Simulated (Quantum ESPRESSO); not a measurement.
# LiCuO2: which magnetic order is lowest, part 2 of 3

Does LiCuO2 prefer parallel or opposed moments, or none?

Quantum ESPRESSO 7.5; PBE; plane waves with GBRV 1.5 PBE potentials, no spin-orbit coupling.

So far, absolute magnetization (μB): step 2 (start 1: ferro +) 1.98.

### Step 3. Start 2: antiferro q=(0,1/2,0) +−

This order needs a doubled cell of 8 atoms. The wavevector q is in fractions of the reciprocal vectors of the crystal's primitive cell, as the cells of these inputs are built from it; moments change sign between cells as cos(2π q·R).

pw.in reads:

```
&CONTROL
  calculation = 'scf'
  prefix = 'pwscf'
  outdir = './tmp'
  pseudo_dir = './pseudo'
  disk_io = 'nowf'
  tprnfor = .true.
  tstress = .true.
/
&SYSTEM
  ibrav = 0
  nat = 8
  ntyp = 4
  ecutwfc = 40
  ecutrho = 280
  nbnd = 46
  occupations = 'smearing'
  smearing = 'fd'
  degauss = 0.00734986
  nspin = 2
  starting_magnetization(1) = 0
  starting_magnetization(2) = 0.0526
  starting_magnetization(3) = -0.0526
  starting_magnetization(4) = 0
/
&ELECTRONS
  conv_thr = 1.6d-08
  electron_maxstep = 150
  mixing_beta = 0.3
/
ATOMIC_SPECIES
Li      6.9400 li_pbe_v1.4.uspp.F.UPF
Cu1    63.5460 cu_pbe_v1.2.uspp.F.UPF
Cu2    63.5460 cu_pbe_v1.2.uspp.F.UPF
O      15.9990 o_pbe_v1.2.uspp.F.UPF
CELL_PARAMETERS bohr
   5.6095793695    0.0000000000    0.0000000000
  -5.6095793697    9.7160764770    0.0000000000
   0.0000000000    0.0000000000    9.6195563511
ATOMIC_POSITIONS crystal
Li      0.0000000000    0.0000000000    0.5964750000
Li      0.0000000000    0.5000000000    0.5964750000
Cu1     0.3333333300    0.3333333350    0.0274570000
Cu2     0.3333333300    0.8333333350    0.0274570000
O       0.6666666700    0.1666666650    0.7997630000
O       0.6666666700    0.6666666650    0.7997630000
O       0.0000000000    0.0000000000    0.2253050000
O       0.0000000000    0.5000000000    0.2253050000
K_POINTS automatic
8 4 4 0 0 0
```

Run with:

```bash
$ OMP_NUM_THREADS=1 mpirun -n 2 pw.x -nk 2 -in pw.in > pw.out
```

The log of the run:

```text
[banner, memory and clock lines left out]
Program PWSCF v.7.5 starts

     Message from routine setup:
     using ibrav=0 with symmetry is DISCOURAGED, use correct ibrav instead

     bravais-lattice index     =            0
     lattice parameter (alat)  =       5.6096  a.u.
     unit-cell volume          =     524.2957 (a.u.)^3
     number of atoms/cell      =            8
     number of atomic types    =            4
     number of electrons       =        68.00
     number of Kohn-Sham states=           46
     kinetic-energy cutoff     =      40.0000  Ry
     charge density cutoff     =     280.0000  Ry
     scf convergence threshold =      1.6E-08
     mixing beta               =       0.3000
     number of iterations used =            8  plain     mixing
     Exchange-correlation= SLA  PW   PBE  PBE
                           (   1   4   3   4   0   0   0)

     celldm(1)=   5.609579  celldm(2)=   0.000000  celldm(3)=   0.000000
     celldm(4)=   0.000000  celldm(5)=   0.000000  celldm(6)=   0.000000

     crystal axes: (cart. coord. in units of alat)
               a(1) = (   1.000000   0.000000   0.000000 )
               a(2) = (  -1.000000   1.732051   0.000000 )
               a(3) = (   0.000000   0.000000   1.714845 )

     reciprocal axes: (cart. coord. in units 2 pi/alat)
               b(1) = (  1.000000  0.577350 -0.000000 )
               b(2) = (  0.000000  0.577350  0.000000 )
               b(3) = (  0.000000 -0.000000  0.583143 )

     PseudoPot. # 1 for Li read from file:
     li_pbe_v1.4.uspp.F.UPF
     Pseudo is Ultrasoft, Zval =  3.0

     PseudoPot. # 2 for Cu read from file:
     cu_pbe_v1.2.uspp.F.UPF
     Pseudo is Ultrasoft + core correction, Zval = 19.0

     PseudoPot. # 3 for Cu read from file:
     cu_pbe_v1.2.uspp.F.UPF
     Pseudo is Ultrasoft + core correction, Zval = 19.0

     PseudoPot. # 4 for O  read from file:
     o_pbe_v1.2.uspp.F.UPF
     Pseudo is Ultrasoft + core correction, Zval =  6.0

     atomic species   valence    mass     pseudopotential
     Li                3.00     6.94000     Li( 1.00)
     Cu1              19.00    63.54600     Cu( 1.00)
     Cu2              19.00    63.54600     Cu( 1.00)
     O                 6.00    15.99900     O ( 1.00)

     Starting magnetic structure
     atomic species   magnetization
     Li              0.000
     Cu1             0.053
     Cu2            -0.053
     O               0.000

      2 Sym. Ops. (no inversion) found

   Cartesian axes

     site n.     atom                  positions (alat units)
         1        Li     tau(   1) = (   0.0000000   0.0000000   1.0228619  )
         2        Li     tau(   2) = (  -0.5000000   0.8660254   1.0228619  )
         3        Cu1    tau(   3) = (  -0.0000000   0.5773503   0.0470845  )
         4        Cu2    tau(   4) = (  -0.5000000   1.4433757   0.0470845  )
         5        O      tau(   5) = (   0.5000000   0.2886751   1.3714692  )
         6        O      tau(   6) = (   0.0000000   1.1547005   1.3714692  )
         7        O      tau(   7) = (   0.0000000   0.0000000   0.3863630  )
         8        O      tau(   8) = (  -0.5000000   0.8660254   0.3863630  )

     number of k points=    46  Fermi-Dirac smearing, width (Ry)=  0.0073
                       cart. coord. in units 2pi/alat
        k(    1) = (   0.0000000   0.0000000   0.0000000), wk =   0.0078125
        k(    2) = (   0.0000000   0.0000000   0.1457858), wk =   0.0156250
        k(    3) = (   0.0000000   0.0000000  -0.2915716), wk =   0.0078125
        k(    4) = (   0.0000000   0.1443376   0.0000000), wk =   0.0156250
        k(    5) = (   0.0000000   0.1443376   0.1457858), wk =   0.0156250
        [... 41 further k-points ...]

     Dense  grid:    41513 G-vectors     FFT dimensions: (  30,  60,  54)

     Smooth grid:    17983 G-vectors     FFT dimensions: (  24,  45,  40)

     Check: negative core charge=   -0.000003
     Generating pointlists ...
     new r_m :   0.2626 (alat units)  1.4728 (a.u.) for type    1
     new r_m :   0.2762 (alat units)  1.5496 (a.u.) for type    2
     new r_m :   0.2762 (alat units)  1.5496 (a.u.) for type    3
     new r_m :   0.2626 (alat units)  1.4728 (a.u.) for type    4

     Initial potential from superposition of free atoms

     starting charge      65.0985, renormalised to      68.0000
     Starting wfcs are   52 randomized atomic wfcs

     Self-consistent Calculation

     iteration #  1     ecut=    40.00 Ry     beta= 0.30
     Davidson diagonalization with overlap
     ethr =  1.00E-02,  avg # of iterations =  3.7

     total energy              =    -959.97727904 Ry
     estimated scf accuracy    <      15.88598722 Ry

     total magnetization       =    -0.00 Bohr mag/cell
     absolute magnetization    =     2.98 Bohr mag/cell

     iteration #  2     ecut=    40.00 Ry     beta= 0.30
     Davidson diagonalization with overlap
     ethr =  1.00E-02,  avg # of iterations =  3.0

     total energy              =    -965.12755241 Ry
     estimated scf accuracy    <       9.61795611 Ry

     total magnetization       =    -0.00 Bohr mag/cell
     absolute magnetization    =     0.29 Bohr mag/cell

     [... further iterations left out ...]

     iteration # 20     ecut=    40.00 Ry     beta= 0.30
     Davidson diagonalization with overlap
     ethr =  1.09E-10,  avg # of iterations =  2.0

     total energy              =    -965.69409335 Ry
     estimated scf accuracy    <       0.00000002 Ry

     total magnetization       =    -0.00 Bohr mag/cell
     absolute magnetization    =     2.81 Bohr mag/cell

     iteration # 21     ecut=    40.00 Ry     beta= 0.30
     Davidson diagonalization with overlap
     ethr =  2.98E-11,  avg # of iterations =  1.8

     Magnetic moment per site  (integrated on atomic sphere of radius R)
     atom   1 (R=0.263)  charge=  2.1198  magn=  0.0063
     atom   2 (R=0.263)  charge=  2.1198  magn= -0.0063
     atom   3 (R=0.276)  charge= 16.4193  magn=  0.8097
     atom   4 (R=0.276)  charge= 16.4193  magn= -0.8097
     atom   5 (R=0.263)  charge=  5.1681  magn=  0.1093
     atom   6 (R=0.263)  charge=  5.1681  magn= -0.1093
     atom   7 (R=0.263)  charge=  5.1388  magn= -0.1632
     atom   8 (R=0.263)  charge=  5.1389  magn=  0.1632

     End of self-consistent calculation

     [... lines left out ...]
     the Fermi energy is     7.3361 ev

!    total energy              =    -965.69409336 Ry
     estimated scf accuracy    <          6.5E-09 Ry
     smearing contrib. (-TS)   =      -0.00744571 Ry
     internal energy E=F+TS    =    -965.68664764 Ry

     The total energy is F=E-TS. E is the sum of the following terms:
     one-electron contribution =    -865.90651308 Ry
     hartree contribution      =     460.19749202 Ry
     xc contribution           =    -113.42863321 Ry
     ewald contribution        =    -446.54899337 Ry

     total magnetization       =    -0.00 Bohr mag/cell
     absolute magnetization    =     2.81 Bohr mag/cell

     convergence has been achieved in  21 iterations

     Forces acting on atoms (cartesian axes, Ry/au):

     atom    1 type  1   force =     0.00000000   -0.00027296   -0.00112649
     atom    2 type  1   force =     0.00000000   -0.00027129   -0.00112822
     atom    3 type  2   force =     0.00000000   -0.00182678    0.00933781
     atom    4 type  3   force =     0.00000000   -0.00176231    0.00936148
     atom    5 type  4   force =     0.00000000    0.00067090   -0.00146632
     atom    6 type  4   force =     0.00000000    0.00066919   -0.00146942
     atom    7 type  4   force =     0.00000000    0.00139885   -0.00675602
     atom    8 type  4   force =     0.00000000    0.00139442   -0.00675283

     Total force =     0.016862     Total SCF correction =     0.000131

     Computing stress (Cartesian axis) and pressure

          total   stress  (Ry/bohr**3)                   (kbar)     P=        4.60
   0.00004751   0.00000000   0.00000000            6.99        0.00        0.00
   0.00000000   0.00009255   0.00000056            0.00       13.62        0.08
   0.00000000   0.00000056  -0.00004617            0.00        0.08       -6.79
```

Wall time 2.5 min (2 MPI ranks of Arm Neoverse V2, shared host); peak memory 0.42 GiB; 5 min of CPU time.

Spin moment in the atom's sphere by atom:

```tsv
atom	spin moment in the atom's sphere (μB)
Li1	0.006
Li2	-0.006
Cu3	0.810
Cu4	-0.810
O5	0.109
O6	-0.109
O7	-0.163
O8	0.163
```

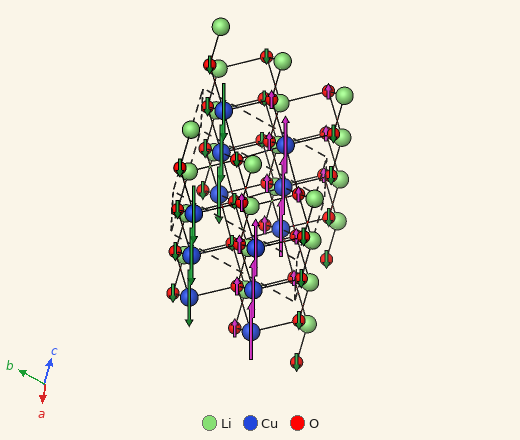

Spin moment in the atom's sphere as arrows, the longest 0.810 μB. Up and down stand for the sign. Arrows give size and sign along the axis of quantisation, drawn up and down the page. Each arrow also spans its atom, so small moments look longer than they are. The two directions have two colours. 3×1×2 cells are drawn. Some periodic images of atoms are drawn too.

Read from the output:

```
smearing term TS       : 0.1013 eV
pressure               : 0.4604 GPa
magnetization          : 0 μB
absolute magnetization : 2.812 μB
final state            : antiferromagnetic
```

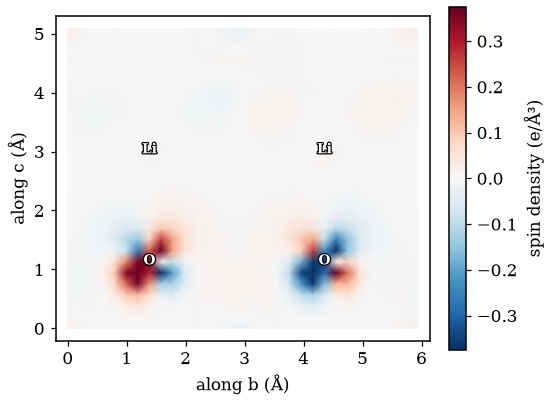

Spin density in the bc plane at fractional x = 0.000, with atoms of Li and O within 0.2 Å of it. The map starts off the cell's origin, so that atoms lie inside it.

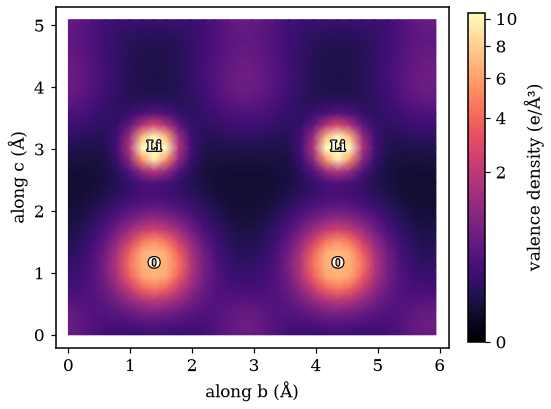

Valence density in the bc plane at fractional x = 0.000, with atoms of Li and O within 0.2 Å of it. It is the smooth field of the valence electrons, not physical close to the nuclei. The map starts off the cell's origin, so that atoms lie inside it. The colour scale is stretched toward low values.

### Step 4. Start 3: antiferro q=(0,0,1/2) +−

This order needs a doubled cell of 8 atoms.

pw.in reads:

```
&CONTROL
  calculation = 'scf'
  prefix = 'pwscf'
  outdir = './tmp'
  pseudo_dir = './pseudo'
  disk_io = 'nowf'
  tprnfor = .true.
  tstress = .true.
/
&SYSTEM
  ibrav = 0
  nat = 8
  ntyp = 4
  ecutwfc = 40
  ecutrho = 280
  nbnd = 46
  occupations = 'smearing'
  smearing = 'fd'
  degauss = 0.00734986
  nspin = 2
  starting_magnetization(1) = 0
  starting_magnetization(2) = 0.0526
  starting_magnetization(3) = -0.0526
  starting_magnetization(4) = 0
/
&ELECTRONS
  conv_thr = 1.6d-08
  electron_maxstep = 150
  mixing_beta = 0.3
/
ATOMIC_SPECIES
Li      6.9400 li_pbe_v1.4.uspp.F.UPF
Cu1    63.5460 cu_pbe_v1.2.uspp.F.UPF
Cu2    63.5460 cu_pbe_v1.2.uspp.F.UPF
O      15.9990 o_pbe_v1.2.uspp.F.UPF
CELL_PARAMETERS bohr
   5.6095793695    0.0000000000    0.0000000000
  -2.8047896849    4.8580382385    0.0000000000
   0.0000000000    0.0000000000   19.2391127022
ATOMIC_POSITIONS crystal
Li      0.0000000000    0.0000000000    0.2982375000
Li      0.0000000000    0.0000000000    0.7982375000
Cu1     0.3333333300    0.6666666700    0.0137285000
Cu2     0.3333333300    0.6666666700    0.5137285000
O       0.6666666700    0.3333333300    0.3998815000
O       0.6666666700    0.3333333300    0.8998815000
O       0.0000000000    0.0000000000    0.1126525000
O       0.0000000000    0.0000000000    0.6126525000
K_POINTS automatic
8 8 2 0 0 0
```

The log of the run:

```text
     [... lines left out ...]
Program PWSCF v.7.5 starts
     [... lines left out ...]
     number of atoms/cell      =            8
     [... lines left out ...]
     number of electrons       =        68.00
     number of Kohn-Sham states=           46
     kinetic-energy cutoff     =      40.0000  Ry
     charge density cutoff     =     280.0000  Ry
     scf convergence threshold =      1.6E-08
     [... lines left out ...]
      6 Sym. Ops. (no inversion) found
     [... lines left out ...]
     number of k points=    20  Fermi-Dirac smearing, width (Ry)=  0.0073
     [... lines left out ...]
     iteration # 22     ecut=    40.00 Ry     beta= 0.30
     [... lines left out ...]
     Magnetic moment per site  (integrated on atomic sphere of radius R)
     atom   1 (R=0.263)  charge=  2.1186  magn= -0.0040
     atom   2 (R=0.263)  charge=  2.1186  magn=  0.0040
     atom   3 (R=0.276)  charge= 16.4211  magn=  0.8892
     atom   4 (R=0.276)  charge= 16.4211  magn= -0.8892
     atom   5 (R=0.263)  charge=  5.1693  magn= -0.3673
     atom   6 (R=0.263)  charge=  5.1693  magn=  0.3673
     atom   7 (R=0.263)  charge=  5.1394  magn=  0.5204
     atom   8 (R=0.263)  charge=  5.1394  magn= -0.5204
     [... lines left out ...]
     the Fermi energy is     7.3670 ev
!    total energy              =    -965.70452815 Ry
     estimated scf accuracy    <          4.3E-09 Ry
     smearing contrib. (-TS)   =      -0.00436063 Ry
     [... lines left out ...]
     total magnetization       =     0.00 Bohr mag/cell
     absolute magnetization    =     3.94 Bohr mag/cell
     convergence has been achieved in  22 iterations
     [... lines left out ...]
     Total force =     0.007572     Total SCF correction =     0.000138
     [... lines left out ...]
          total   stress  (Ry/bohr**3)                   (kbar)     P=        6.14
     [... lines left out ...]
```

The job ended after 75 s (2 MPI ranks; peak memory 0.4 GiB).

Spin moment in the atom's sphere by atom:

```tsv
atom	spin moment in the atom's sphere (μB)
Li1	-0.004
Li2	0.004
Cu3	0.889
Cu4	-0.889
O5	-0.367
O6	0.367
O7	0.520
O8	-0.520
```

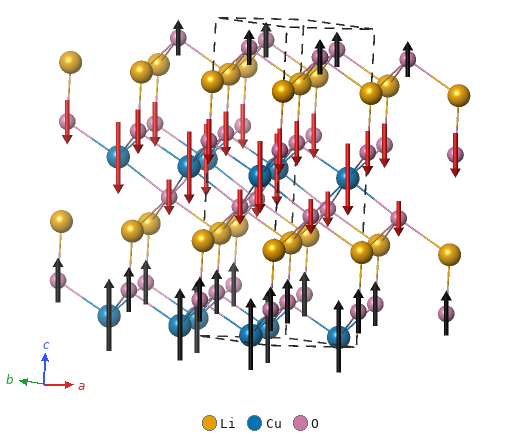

Spin moment in the atom's sphere as arrows, the longest 0.889 μB. Up and down stand for the sign. Arrows give size and sign along the axis of quantisation, drawn up and down the page. Each arrow also spans its atom, so small moments look longer than they are. The two directions have two colours. 2×3×1 cells are drawn. Some periodic images of atoms are drawn too.

Read from the output:

```
smearing term TS       : 0.05933 eV
pressure               : 0.6141 GPa
magnetization          : 0 μB
absolute magnetization : 3.945 μB
final state            : antiferromagnetic
```

### Step 5. Start 4: antiferro q=(0,1/2,1/2) +−

This order needs a doubled cell of 8 atoms.

pw.in reads:

```
&CONTROL
  calculation = 'scf'
  prefix = 'pwscf'
  outdir = './tmp'
  pseudo_dir = './pseudo'
  disk_io = 'nowf'
  tprnfor = .true.
  tstress = .true.
/
&SYSTEM
  ibrav = 0
  nat = 8
  ntyp = 4
  ecutwfc = 40
  ecutrho = 280
  nbnd = 46
  occupations = 'smearing'
  smearing = 'fd'
  degauss = 0.00734986
  nspin = 2
  starting_magnetization(1) = 0
  starting_magnetization(2) = 0.0526
  starting_magnetization(3) = -0.0526
  starting_magnetization(4) = 0
/
&ELECTRONS
  conv_thr = 1.6d-08
  electron_maxstep = 150
  mixing_beta = 0.3
/
ATOMIC_SPECIES
Li      6.9400 li_pbe_v1.4.uspp.F.UPF
Cu1    63.5460 cu_pbe_v1.2.uspp.F.UPF
Cu2    63.5460 cu_pbe_v1.2.uspp.F.UPF
O      15.9990 o_pbe_v1.2.uspp.F.UPF
CELL_PARAMETERS bohr
   5.6095793695    0.0000000000    0.0000000000
  -5.6095793697    9.7160764770    0.0000000000
  -2.8047896849    4.8580382385    9.6195563511
ATOMIC_POSITIONS crystal
Li      0.0000000000    0.7017625000    0.5964750000
Li      0.0000000000    0.2017625000    0.5964750000
Cu1     0.3333333300    0.3196048350    0.0274570000
Cu2     0.3333333300    0.8196048350    0.0274570000
O       0.6666666700    0.7667851650    0.7997630000
O       0.6666666700    0.2667851650    0.7997630000
O       0.0000000000    0.8873475000    0.2253050000
O       0.0000000000    0.3873475000    0.2253050000
K_POINTS automatic
8 4 4 0 0 0
```

The log of the run:

```text
     [... lines left out ...]
Program PWSCF v.7.5 starts
     [... lines left out ...]
     number of atoms/cell      =            8
     [... lines left out ...]
     number of electrons       =        68.00
     number of Kohn-Sham states=           46
     kinetic-energy cutoff     =      40.0000  Ry
     charge density cutoff     =     280.0000  Ry
     scf convergence threshold =      1.6E-08
     [... lines left out ...]
      2 Sym. Ops. (no inversion) found
     [... lines left out ...]
     number of k points=    56  Fermi-Dirac smearing, width (Ry)=  0.0073
     [... lines left out ...]
     iteration # 22     ecut=    40.00 Ry     beta= 0.30
     [... lines left out ...]
     Magnetic moment per site  (integrated on atomic sphere of radius R)
     atom   1 (R=0.263)  charge=  2.1195  magn= -0.0078
     atom   2 (R=0.263)  charge=  2.1195  magn=  0.0078
     atom   3 (R=0.276)  charge= 16.4184  magn=  0.8081
     atom   4 (R=0.276)  charge= 16.4184  magn= -0.8081
     atom   5 (R=0.263)  charge=  5.1674  magn= -0.1190
     atom   6 (R=0.263)  charge=  5.1675  magn=  0.1190
     atom   7 (R=0.263)  charge=  5.1376  magn= -0.1625
     atom   8 (R=0.263)  charge=  5.1376  magn=  0.1625
     [... lines left out ...]
     the Fermi energy is     7.3288 ev
!    total energy              =    -965.69374498 Ry
     estimated scf accuracy    <          4.9E-09 Ry
     smearing contrib. (-TS)   =      -0.00771644 Ry
     [... lines left out ...]
     total magnetization       =    -0.00 Bohr mag/cell
     absolute magnetization    =     2.82 Bohr mag/cell
     convergence has been achieved in  22 iterations
     [... lines left out ...]
     Total force =     0.016716     Total SCF correction =     0.000058
     [... lines left out ...]
          total   stress  (Ry/bohr**3)                   (kbar)     P=        4.62
     [... lines left out ...]
```

Elapsed: 3.4 min, on 2 MPI ranks; peak memory 0.51 GiB.

Read from the output:

```yaml
smearing_term_ts: 0.1050 eV
pressure: 0.4623 GPa
magnetization: 0 μB
absolute_magnetization: 2.819 μB
final_state: antiferromagnetic
largest_moment: 0.8081 μB
```

### Step 6. Run 5, typed as no spin polarisation

pw.in reads:

```
&CONTROL
  calculation = 'scf'
  prefix = 'pwscf'
  outdir = './tmp'
  pseudo_dir = './pseudo'
  disk_io = 'nowf'
  tprnfor = .true.
  tstress = .true.
/
&SYSTEM
  ibrav = 0
  nat = 4
  ntyp = 3
  ecutwfc = 40
  ecutrho = 280
  nbnd = 25
  occupations = 'smearing'
  smearing = 'fd'
  degauss = 0.00734986
/
&ELECTRONS
  conv_thr = 8d-09
  electron_maxstep = 150
  mixing_beta = 0.3
/
ATOMIC_SPECIES
Li      6.9400 li_pbe_v1.4.uspp.F.UPF
Cu     63.5460 cu_pbe_v1.2.uspp.F.UPF
O      15.9990 o_pbe_v1.2.uspp.F.UPF
CELL_PARAMETERS bohr
   5.6095793695    0.0000000000    0.0000000000
  -2.8047896849    4.8580382385    0.0000000000
   0.0000000000    0.0000000000    9.6195563511
ATOMIC_POSITIONS crystal
Li      0.0000000000    0.0000000000    0.5964750000
Cu      0.3333333300    0.6666666700    0.0274570000
O       0.6666666700    0.3333333300    0.7997630000
O       0.0000000000    0.0000000000    0.2253050000
K_POINTS automatic
8 8 4 0 0 0
```

The log of the run:

```text
     [... lines left out ...]
Program PWSCF v.7.5 starts
     [... lines left out ...]
     number of atoms/cell      =            4
     [... lines left out ...]
     number of electrons       =        34.00
     number of Kohn-Sham states=           25
     kinetic-energy cutoff     =      40.0000  Ry
     charge density cutoff     =     280.0000  Ry
     scf convergence threshold =      8.0E-09
     [... lines left out ...]
      6 Sym. Ops. (no inversion) found
     [... lines left out ...]
     number of k points=    35  Fermi-Dirac smearing, width (Ry)=  0.0073
     [... lines left out ...]
     iteration # 14     ecut=    40.00 Ry     beta= 0.30
     [... lines left out ...]
     the Fermi energy is     7.3725 ev
!    total energy              =    -482.84088338 Ry
     estimated scf accuracy    <          1.5E-09 Ry
     smearing contrib. (-TS)   =      -0.01157446 Ry
     [... lines left out ...]
     convergence has been achieved in  14 iterations
     [... lines left out ...]
     Total force =     0.022284     Total SCF correction =     0.000279
     [... lines left out ...]
          total   stress  (Ry/bohr**3)                   (kbar)     P=        4.58
     [... lines left out ...]
```

The job ended after 11 s (2 MPI ranks; peak memory 0.19 GiB; 22 s of CPU time).

Read from the output:

| Property | Result |
| --- | --- |
| smearing term TS | 0.1575 eV |
| pressure | 0.4581 GPa |
| final state | non-magnetic (no spin polarisation) |

(Continued in part 3 of 3.)

[Logs and program files are shortened in this print: banners, set-up blocks, solver, clock and traceback lines can be left out without a mark of their own.]

[Logs are printed without paths, hosts, clocks, repeated set-up lines and the standing remarks that a program may print on its own settings, such as how far it seeks lower states.]

[Hosts, paths, dates, database ids (printed as entryN), source tags and the programs' standing remarks are cut or masked in the printed files.]

[Where a cell is said to come from a database of computed structures, the database is the Materials Project.]
